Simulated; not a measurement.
# Infrared spectrum of Ga₂O₃ from first principles

Ga₂O₃, trigonal, space group R3̄c (No. 167), a = 4.997 Å and c = 13.451 Å. The modes were computed with PBEsol by linear response. Each line is drawn with a width of 6 cm⁻¹, chosen for the plot; the lines are those of transverse modes, and the longitudinal ones of polar modes lie higher.

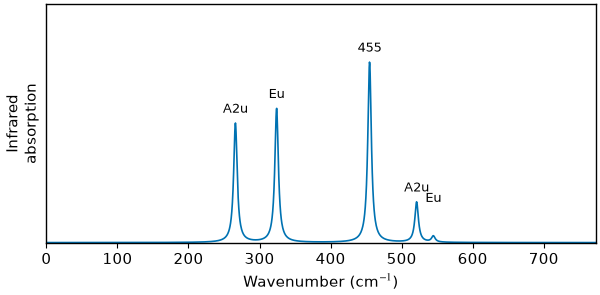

The primitive cell has ten atoms, so there are 27 optical modes at the zone centre; they fall on 18 frequencies. In the infrared spectrum the mode at 454.9 cm⁻¹ is the strongest.

Measured cost: 7.8 min on 4 threads of Intel Xeon at 2.50GHz (Skylake/Cascade Lake), shared host (DFPT phonons, PBEsol, Ga2O3, 10 atoms, k-mesh 6×6×6, cutoff 420 eV).
